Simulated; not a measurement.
Run report: C$_{3}$H$_{6}$AlClO, molecular dynamics

C$_{3}$H$_{6}$AlClO, SMILES ClC1C[CH2][AlH][O]1, computed with RKS revPBE-d3bj/def2-SVP.

The geometry comes from this level: PBE0-D4/def2-TZVP. Figures and captions count atoms from 1; the log counts them from 0 in places.

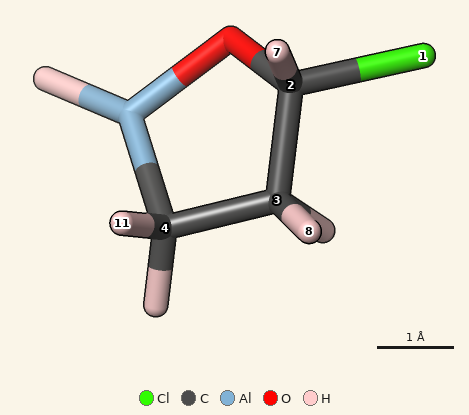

Fig. 1: The starting structure (stick view, seen at a tilt; atoms are numbered from 1 in the order of the input). Sticks mark near contacts. Bond lengths as drawn: Al–C 1.95 Å, Al–H 1.57 Å, Al–O 1.72 Å, C–C 1.53 to 1.54 Å, C–Cl 1.81 Å, C–H 1.09 to 1.10 Å and C–O 1.38 Å.

### Results in brief

- outcome: finished
- mean temperature over the second half: 539 K
- trajectory: 30 steps, 30 fs
- ensemble: nve
- temperature in the input: 1000 K
- time step: 1 fs
- potential energy (last step): −24361.0679 eV
- mean-field energy (last step): −24360.3171 eV
- dispersion energy (last step): −0.7508 eV
- SCF solution under orbital rotations (last step): stable
- largest force (length of the vector) (last step): 5.957 eV/Å
- dipole moment (last step): 3.59 D
- hardware: 4 threads of Intel Xeon, 15 GiB of memory available, shared host
- wall time: 24 s (CPU time 86 s)
- peak memory: 0.65 GiB

So short a trajectory is not equilibrated.

### The input
```yaml
crystal:
  periodic: [false, false, false]
  atoms:
    - {symbol: Cl, position_ang: [-2.103198, -0.646682, 1.828697]}
    - {symbol: C, position_ang: [-1.205339, -0.144391, 0.345074]}
    - {symbol: C, position_ang: [0.128436, -0.900848, 0.287323]}
    - {symbol: C, position_ang: [1.109976, -0.183218, -0.657882]}
    - {symbol: Al, position_ang: [0.517151, 1.644212, -0.314420]}
    - {symbol: O, position_ang: [-1.021193, 1.223461, 0.340162]}
    - {symbol: H, position_ang: [-1.873523, -0.438787, -0.470101]}
    - {symbol: H, position_ang: [-0.058224, -1.942218, 0.012115]}
    - {symbol: H, position_ang: [0.538977, -0.908313, 1.301347]}
    - {symbol: H, position_ang: [2.146459, -0.444180, -0.442457]}
    - {symbol: H, position_ang: [0.925987, -0.455011, -1.704184]}
    - {symbol: H, position_ang: [0.971594, 3.140777, -0.491776]}
basis:
  gaussian: {orbitals: def2-SVP}
hamiltonian: {xc: {name: revPBE}, dispersion: d3bj}
md: {timestep: 1 fs, n_steps: 30, ensemble: nve, temperature: 1000, initial_velocities: maxwell_boltzmann, seed: 377}
```

Launch command:
```bash
dft run in.yaml --threads 4 --pin off --events-out ev --progress --plain --max-ram 10444MiB
```

### What the program printed
```
Functional definition: revPBE
  name "revPBE"
  cite "Zhang & Yang, Phys. Rev. Lett. 80, 890 (1998) doi:10.1103/PhysRevLett.80.890"
  cite "Perdew, Burke & Ernzerhof, Phys. Rev. Lett. 77, 3865 (1996) doi:10.1103/PhysRevLett.77.3865"
  parameter kappa = 1.245
  parameter beta = 0.06672455060314922
  exchange = pbe_x(kappa = kappa, mu = beta*pi^2/3)
  correlation = pbe_c(beta = beta)
1353 factors; their error is unknown
mean field evaluation 1: about -24347.9667 eV, gradient 7.4e1 eV
mean field evaluation 2: about -24285.3637 eV, gradient 1.7e2 eV
mean field evaluation 4: about -24360.5109 eV, gradient 1.7e1 eV
mean field evaluation 8: about -24361.1219 eV, gradient 7.6e-2 eV
mean field evaluation 16: about -24361.0467 eV, gradient 1.1e-4 eV
mean field -24361.04674703 eV, -895.2519554427 hartree, gradient 2.1e-5 eV, S^2 0.000000; 0 other end points of the search recorded, 0 dependent functions left out
the calculation of the forces begins
reference -24361.04679659 eV, -895.2519572642 hartree; 31, 31 occupied and 91, 91 virtual orbitals, 1353 factors
md step     0: t =     0.00 fs  T =  1000.0 K  F+E_penalty+E_count = -24361.80602150 eV  E_kin = 1.292600 eV  conserved = -24360.51342151 eV  (29 SCF iters)
these checks for a lower state are left out or cut short: starts, cluster_reference, orbital_swaps, neighbouring_geometries, increment
1353 factors; their error is unknown
mean field -24361.00779574 eV, -895.2505240091 hartree, gradient 2.0e-5 eV, S^2 0.000000; 0 other end points of the search recorded, 0 dependent functions left out
the calculation of the forces begins
reference -24361.00784536 eV, -895.2505258328 hartree; 31, 31 occupied and 91, 91 virtual orbitals, 1353 factors
md step     1: t =     1.00 fs  T =   971.0 K  F+E_penalty+E_count = -24361.76491452 eV  E_kin = 1.255124 eV  conserved = -24360.50979009 eV  (30 SCF iters, 3 dispersion substeps)
[... from here on the SCF iterations and repeated set-up lines of each step are left out, up to the last step ...]
md step     2: t =     2.00 fs  T =   828.6 K  F+E_penalty+E_count = -24361.57357664 eV  E_kin = 1.071104 eV  conserved = -24360.50247301 eV  (30 SCF iters, 3 dispersion substeps)
md step     3: t =     3.00 fs  T =   651.6 K  F+E_penalty+E_count = -24361.33919855 eV  E_kin = 0.842214 eV  conserved = -24360.49698439 eV  (31 SCF iters, 3 dispersion substeps)
md step     4: t =     4.00 fs  T =   505.8 K  F+E_penalty+E_count = -24361.14834556 eV  E_kin = 0.653845 eV  conserved = -24360.49450086 eV  (31 SCF iters, 3 dispersion substeps)
md step     5: t =     5.00 fs  T =   420.6 K  F+E_penalty+E_count = -24361.03949301 eV  E_kin = 0.543679 eV  conserved = -24360.49581382 eV  (31 SCF iters, 3 dispersion substeps)
md step     6: t =     6.00 fs  T =   379.5 K  F+E_penalty+E_count = -24360.99123885 eV  E_kin = 0.490553 eV  conserved = -24360.50068575 eV  (31 SCF iters, 3 dispersion substeps)
md step     7: t =     7.00 fs  T =   332.5 K  F+E_penalty+E_count = -24360.93390065 eV  E_kin = 0.429806 eV  conserved = -24360.50409436 eV  (32 SCF iters, 3 dispersion substeps)
md step     8: t =     8.00 fs  T =   257.4 K  F+E_penalty+E_count = -24360.83093141 eV  E_kin = 0.332653 eV  conserved = -24360.49827869 eV  (32 SCF iters, 3 dispersion substeps)
md step     9: t =     9.00 fs  T =   220.3 K  F+E_penalty+E_count = -24360.77529135 eV  E_kin = 0.284809 eV  conserved = -24360.49048282 eV  (33 SCF iters, 3 dispersion substeps)
md step    10: t =    10.00 fs  T =   289.4 K  F+E_penalty+E_count = -24360.87125096 eV  E_kin = 0.374071 eV  conserved = -24360.49718028 eV  (32 SCF iters, 3 dispersion substeps)
md step    11: t =    11.00 fs  T =   403.0 K  F+E_penalty+E_count = -24361.02752951 eV  E_kin = 0.520862 eV  conserved = -24360.50666795 eV  (32 SCF iters, 3 dispersion substeps)
md step    12: t =    12.00 fs  T =   460.2 K  F+E_penalty+E_count = -24361.10145586 eV  E_kin = 0.594804 eV  conserved = -24360.50665166 eV  (32 SCF iters, 3 dispersion substeps)
md step    13: t =    13.00 fs  T =   445.7 K  F+E_penalty+E_count = -24361.07819463 eV  E_kin = 0.576106 eV  conserved = -24360.50208831 eV  (32 SCF iters, 3 dispersion substeps)
md step    14: t =    14.00 fs  T =   406.0 K  F+E_penalty+E_count = -24361.02239672 eV  E_kin = 0.524796 eV  conserved = -24360.49760112 eV  (32 SCF iters, 3 dispersion substeps)
md step    15: t =    15.00 fs  T =   393.5 K  F+E_penalty+E_count = -24361.00382170 eV  E_kin = 0.508602 eV  conserved = -24360.49521929 eV  (33 SCF iters, 3 dispersion substeps)
md step    16: t =    16.00 fs  T =   434.8 K  F+E_penalty+E_count = -24361.05876258 eV  E_kin = 0.561998 eV  conserved = -24360.49676409 eV  (32 SCF iters, 3 dispersion substeps)
md step    17: t =    17.00 fs  T =   510.6 K  F+E_penalty+E_count = -24361.16239361 eV  E_kin = 0.660051 eV  conserved = -24360.50234292 eV  (32 SCF iters, 3 dispersion substeps)
md step    18: t =    18.00 fs  T =   562.1 K  F+E_penalty+E_count = -24361.23360060 eV  E_kin = 0.726579 eV  conserved = -24360.50702150 eV  (31 SCF iters, 3 dispersion substeps)
md step    19: t =    19.00 fs  T =   552.2 K  F+E_penalty+E_count = -24361.21606854 eV  E_kin = 0.713800 eV  conserved = -24360.50226902 eV  (30 SCF iters, 3 dispersion substeps)
md step    20: t =    20.00 fs  T =   538.0 K  F+E_penalty+E_count = -24361.18902561 eV  E_kin = 0.695466 eV  conserved = -24360.49355960 eV  (32 SCF iters, 3 dispersion substeps)
md step    21: t =    21.00 fs  T =   597.7 K  F+E_penalty+E_count = -24361.27146370 eV  E_kin = 0.772611 eV  conserved = -24360.49885237 eV  (31 SCF iters, 3 dispersion substeps)
md step    22: t =    22.00 fs  T =   688.1 K  F+E_penalty+E_count = -24361.39698734 eV  E_kin = 0.889439 eV  conserved = -24360.50754805 eV  (31 SCF iters, 3 dispersion substeps)
md step    23: t =    23.00 fs  T =   721.2 K  F+E_penalty+E_count = -24361.43954363 eV  E_kin = 0.932205 eV  conserved = -24360.50733874 eV  (32 SCF iters, 3 dispersion substeps)
md step    24: t =    24.00 fs  T =   682.8 K  F+E_penalty+E_count = -24361.38698456 eV  E_kin = 0.882626 eV  conserved = -24360.50435887 eV  (33 SCF iters, 3 dispersion substeps)
md step    25: t =    25.00 fs  T =   603.4 K  F+E_penalty+E_count = -24361.28127743 eV  E_kin = 0.779966 eV  conserved = -24360.50131131 eV  (32 SCF iters, 3 dispersion substeps)
md step    26: t =    26.00 fs  T =   520.5 K  F+E_penalty+E_count = -24361.17117140 eV  E_kin = 0.672811 eV  conserved = -24360.49836023 eV  (32 SCF iters, 3 dispersion substeps)
md step    27: t =    27.00 fs  T =   467.8 K  F+E_penalty+E_count = -24361.10208976 eV  E_kin = 0.604645 eV  conserved = -24360.49744469 eV  (32 SCF iters, 3 dispersion substeps)
md step    28: t =    28.00 fs  T =   454.8 K  F+E_penalty+E_count = -24361.08772268 eV  E_kin = 0.587887 eV  conserved = -24360.49983585 eV  (31 SCF iters, 3 dispersion substeps)
md step    29: t =    29.00 fs  T =   456.2 K  F+E_penalty+E_count = -24361.09331810 eV  E_kin = 0.589662 eV  conserved = -24360.50365637 eV  (31 SCF iters, 3 dispersion substeps)
these checks for a lower state are left out or cut short: starts, cluster_reference, orbital_swaps, neighbouring_geometries, increment
1353 factors; their error is unknown
mean field -24360.31709960 eV, -895.2251413943 hartree, gradient 2.3e-5 eV, S^2 0.000000; 0 other end points of the search recorded, 0 dependent functions left out
the calculation of the forces begins
reference -24360.31714876 eV, -895.2251432008 hartree; 31, 31 occupied and 91, 91 virtual orbitals, 1353 factors
1353 factors; their error is unknown
mean field evaluation 256: about -24359.5764 eV, gradient 1.9e1 eV
mean field -24360.31709960 eV, -895.2251413943 hartree, gradient 2.7e-5 eV, S^2 0.000000; 1 other end points of the search recorded, 0 dependent functions left out
the calculation of the forces begins
reference -24360.31714876 eV, -895.2251432008 hartree; 31, 31 occupied and 91, 91 virtual orbitals, 1353 factors
md step    30: t =    30.00 fs  T =   436.3 K  F+E_penalty+E_count = -24361.06786941 eV  E_kin = 0.563925 eV  conserved = -24360.50394477 eV  (30 SCF iters, 3 dispersion substeps)
```

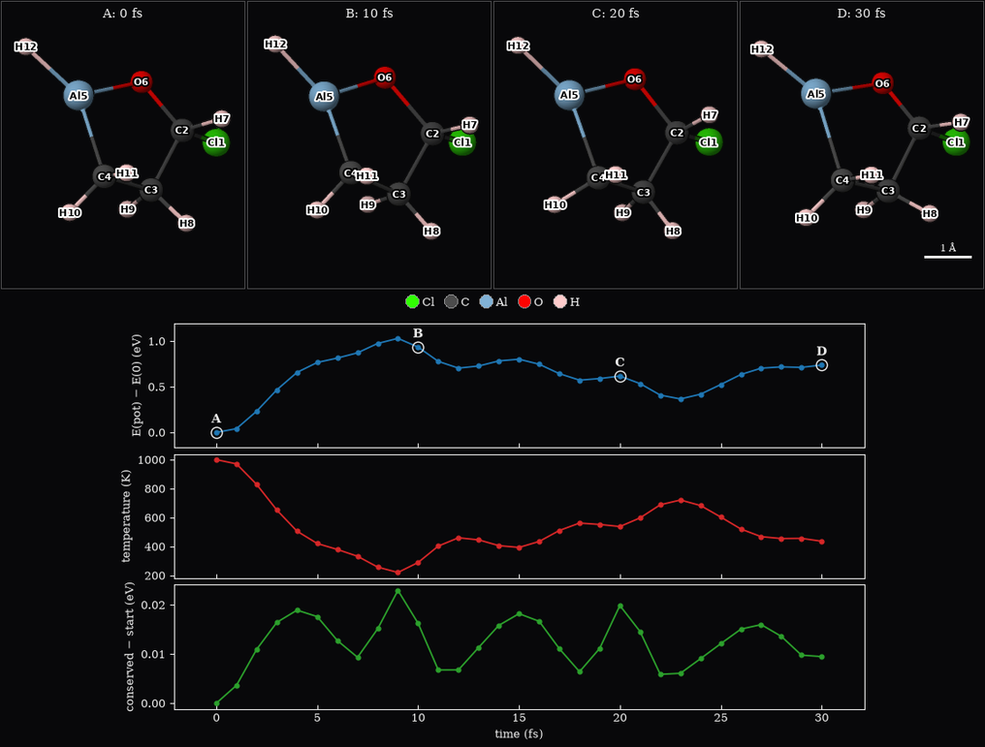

Fig. 2: Frames of the molecular dynamics (ball-and-stick, seen at a tilt) above the curves, on which the letters mark them. The trajectory kept here has 31 frames over 30 fs. The temperature starts at 1000 K, ranges from 220 to 1000 K and averages 539 K over the second half. The potential energy ends 0.738 eV above its first value. The conserved quantity stays within 0.023 eV. After an unweighted best fit of the last frame on the first, the root-mean-square displacement is 0.11 Å, and H8 has moved furthest (0.23 Å).

```
Total energy: -24361.06791857 eV, -895.2527334824 hartree
Atom 0 at    -2.135152    -0.648678     1.842560 Å, force    -0.074860    -0.338010     0.390597 eV/Å
Atom 1 at    -1.195658    -0.083790     0.338101 Å, force     0.455169    -5.014570     0.633197 eV/Å
Atom 2 at     0.180561    -0.903397     0.270315 Å, force    -0.498035     0.969133     1.107925 eV/Å
Atom 3 at     1.180376    -0.256079    -0.696424 Å, force     0.351947     1.386917     1.390622 eV/Å
Atom 4 at     0.521347     1.687205    -0.318457 Å, force     0.358158    -1.438544    -0.215485 eV/Å
Atom 5 at    -1.061520     1.175495     0.380216 Å, force     1.176032     5.803342    -0.652300 eV/Å
Atom 6 at    -1.844664    -0.504762    -0.435897 Å, force    -0.547453     0.150635    -0.753098 eV/Å
Atom 7 at    -0.224093    -1.825869    -0.126181 Å, force     0.455856    -1.400607     0.367128 eV/Å
Atom 8 at     0.588351    -0.889918     1.327166 Å, force    -0.363882    -0.623922    -0.632666 eV/Å
Atom 9 at     2.286041    -0.524828    -0.557642 Å, force    -1.215594     0.236288    -0.080173 eV/Å
Atom 10 at     0.828437    -0.564616    -1.659252 Å, force     0.082230    -0.126262    -1.653745 eV/Å
Atom 11 at     1.093392     3.119413    -0.613470 Å, force    -0.179566     0.395600     0.097999 eV/Å
Dipole moment:     0.516508     0.239138    -0.484638 e Å
```

### Trajectory as extended XYZ (Å, eV, eV/Å), 8 of the 31 frames kept, from step=0 to step=30
```
12
Properties=species:S:1:pos:R:3:forces:R:3 step=0 time_fs=0.0 energy=-24361.80602 temperature=1000.0
Cl   -2.1032   -0.6467    1.8287   -0.3585  -0.2188   0.5411
C    -1.2053   -0.1444    0.3451    0.0205  -0.0945   0.1597
C     0.1284   -0.9008    0.2873    0.1053   0.0874  -0.2376
C     1.1100   -0.1832   -0.6579   -0.0571   0.0981   0.1130
Al    0.5172    1.6442   -0.3144    0.7092   0.4149  -0.2622
O    -1.0212    1.2235    0.3402   -0.6817   0.5063   0.2508
H    -1.8735   -0.4388   -0.4701   -0.3586  -0.1740  -0.4914
H    -0.0582   -1.9422    0.0121   -0.0847  -0.5496  -0.1165
H     0.5390   -0.9083    1.3013    0.1842  -0.0176   0.5193
H     2.1465   -0.4442   -0.4425    0.5689  -0.1366   0.0892
H     0.9260   -0.4550   -1.7042   -0.0852  -0.1319  -0.5423
H     0.9716    3.1408   -0.4918    0.0376   0.2164  -0.0231
12
Properties=species:S:1:pos:R:3:forces:R:3 step=4 time_fs=4.0 energy=-24361.14835 temperature=505.8
Cl   -2.1033   -0.6430    1.8257   -0.3318  -0.1193   0.5349
C    -1.2163   -0.1961    0.3456   -0.7450   0.5801  -1.3205
C     0.1416   -0.9568    0.2890   -0.3811   1.4132   0.0463
C     1.0856   -0.1317   -0.6679    0.7405  -3.0708  -1.5342
Al    0.5233    1.6318   -0.3083    0.5821   1.8658  -0.5274
O    -1.0132    1.2870    0.3484   -1.6465  -2.6281   0.1980
H    -1.9241   -0.6179   -0.5321    1.2378   1.4062   1.3109
H    -0.0800   -2.0488    0.0282    0.6430   0.9596   0.5071
H     0.6178   -0.7248    1.2943   -0.5121  -1.1284  -0.3502
H     2.0915   -0.4681   -0.3307    0.2314   0.3455  -0.5066
H     0.9833   -0.4963   -1.7870    0.1466   0.6921   1.5591
H     0.9401    3.1706   -0.5637    0.0353  -0.3161   0.0826
12
Properties=species:S:1:pos:R:3:forces:R:3 step=9 time_fs=9.0 energy=-24360.77529 temperature=220.3
Cl   -2.1056   -0.6393    1.8252   -0.3759  -0.2047   0.4219
C    -1.2348   -0.2467    0.3324    2.7491   2.5639   2.6577
C     0.1517   -0.9954    0.2912   -0.6185   3.7124  -0.5801
C     1.0697   -0.1185   -0.6964    1.2672  -2.5102   2.5001
Al    0.5349    1.6307   -0.3045   -0.2375   1.8008  -0.3615
O    -1.0242    1.3322    0.3609   -1.2354  -3.3442  -0.1014
H    -1.8222   -0.5980   -0.4445   -1.8500  -0.1383  -2.3748
H     0.0076   -2.0558    0.1274    0.1672  -0.7602  -0.2122
H     0.6217   -0.7238    1.2438   -0.0710  -0.7997   0.7041
H     2.0696   -0.4223   -0.2988    0.2368   0.4300  -0.5034
H     1.0724   -0.4481   -1.6929   -0.2166  -0.6231  -2.2548
H     0.9121    3.1500   -0.6362    0.1845  -0.1267   0.1045
12
Properties=species:S:1:pos:R:3:forces:R:3 step=13 time_fs=13.0 energy=-24361.07819 temperature=445.7
Cl   -2.1092   -0.6372    1.8268   -0.2984  -0.3201   0.2437
C    -1.2244   -0.2574    0.3427   -0.4326   1.8765  -1.1141
C     0.1521   -0.9805    0.2864    0.0845   0.7114  -0.4284
C     1.0742   -0.1477   -0.6991    0.4406  -1.7962  -0.8290
Al    0.5431    1.6413   -0.3040   -0.9710   0.5875  -0.2209
O    -1.0464    1.3327    0.3702   -0.1587  -3.0888  -0.1858
H    -1.8991   -0.5255   -0.5807    0.9271   0.5732   1.3801
H     0.1155   -2.1127    0.1867   -0.3525   0.8651  -0.5032
H     0.5981   -0.8656    1.2884    0.0466   0.1629   0.3249
H     2.0954   -0.3158   -0.3579    0.8488  -0.1850   0.0411
H     1.1107   -0.4544   -1.8156   -0.4371   0.2362   1.2648
H     0.9195    3.1111   -0.6772    0.3026   0.3772   0.0268
12
Properties=species:S:1:pos:R:3:forces:R:3 step=17 time_fs=17.0 energy=-24361.16239 temperature=510.6
Cl   -2.1141   -0.6366    1.8296   -0.2118  -0.4475   0.0862
C    -1.2151   -0.2420    0.3445   -0.6079   2.4030  -0.8517
C     0.1537   -0.9541    0.2777    1.1387  -0.3890   1.3602
C     1.0878   -0.1979   -0.7062    1.8813   0.4110   0.1715
Al    0.5459    1.6554   -0.3047   -1.1619  -0.1981  -0.2200
O    -1.0701    1.3039    0.3776    0.8879  -2.2323  -0.2912
H    -1.8869   -0.3914   -0.5761    0.6243  -0.2881   1.0373
H     0.1698   -2.0721    0.1701   -0.8115   0.3346  -0.6774
H     0.5767   -0.9830    1.3687   -0.3683   0.7988  -1.3283
H     2.2064   -0.2329   -0.4228   -1.1155  -0.4525  -0.1558
H     1.0863   -0.4457   -1.8120   -0.4150  -0.1364   0.7529
H     0.9697    3.1205   -0.7118    0.1596   0.1966   0.1163
12
Properties=species:S:1:pos:R:3:forces:R:3 step=21 time_fs=21.0 energy=-24361.27146 temperature=597.7
Cl   -2.1199   -0.6379    1.8328   -0.1629  -0.5204   0.0936
C    -1.2090   -0.1964    0.3410    1.5101   2.0160   1.9724
C     0.1673   -0.9303    0.2822   -0.2177   0.0212  -0.9242
C     1.1218   -0.2430   -0.7084   -0.0635   2.2074   1.8001
Al    0.5423    1.6686   -0.3068   -0.8778  -0.3777  -0.3312
O    -1.0856    1.2543    0.3823    1.6575  -0.4324  -0.3317
H    -1.8308   -0.3066   -0.4821   -1.7216  -1.2584  -2.0769
H     0.1060   -1.9950    0.0525   -0.7400  -0.6600  -0.4031
H     0.5182   -0.9900    1.2987    0.6868   0.5298   1.0711
H     2.1955   -0.2187   -0.5016    0.4730  -0.6893   0.3472
H     0.9955   -0.4632   -1.7414   -0.3913  -0.5596  -1.5027
H     1.0422    3.1564   -0.7275   -0.1524  -0.2765   0.2854
12
Properties=species:S:1:pos:R:3:forces:R:3 step=26 time_fs=26.0 energy=-24361.17117 temperature=520.5
Cl   -2.1282   -0.6426    1.8375   -0.0747  -0.4567   0.2784
C    -1.1908   -0.1135    0.3514   -1.7755  -3.0317  -1.9834
C     0.1806   -0.9068    0.2755   -0.7545  -1.3721   0.3693
C     1.1602   -0.2636   -0.6939   -0.5942   1.6059  -1.4438
Al    0.5314    1.6819   -0.3120   -0.1245  -0.8458  -0.3574
O    -1.0827    1.1908    0.3837    1.7694   3.6245  -0.4161
H    -1.9359   -0.4109   -0.5689    1.4264   0.1090   1.6392
H    -0.1005   -1.9508   -0.1303    0.3986   0.8332   1.1177
H     0.5564   -0.9063    1.3556   -0.1792  -0.3749  -0.9600
H     2.2681   -0.3454   -0.5398   -0.5879  -0.4763  -0.0142
H     0.8442   -0.5550   -1.7925    0.8167   0.5363   1.5152
H     1.0989    3.1493   -0.6883   -0.3207  -0.1515   0.2551
12
Properties=species:S:1:pos:R:3:forces:R:3 step=30 time_fs=30.0 energy=-24361.06787 temperature=436.3
Cl   -2.1352   -0.6487    1.8426   -0.0749  -0.3380   0.3906
C    -1.1957   -0.0838    0.3381    0.4552  -5.0146   0.6332
C     0.1806   -0.9034    0.2703   -0.4980   0.9691   1.1079
C     1.1804   -0.2561   -0.6964    0.3519   1.3869   1.3906
Al    0.5213    1.6872   -0.3185    0.3582  -1.4385  -0.2155
O    -1.0615    1.1755    0.3802    1.1760   5.8033  -0.6523
H    -1.8447   -0.5048   -0.4359   -0.5475   0.1506  -0.7531
H    -0.2241   -1.8259   -0.1262    0.4559  -1.4006   0.3671
H     0.5884   -0.8899    1.3272   -0.3639  -0.6239  -0.6327
H     2.2860   -0.5248   -0.5576   -1.2156   0.2363  -0.0802
H     0.8284   -0.5646   -1.6593    0.0822  -0.1263  -1.6537
H     1.0934    3.1194   -0.6135   -0.1796   0.3956   0.0980
```
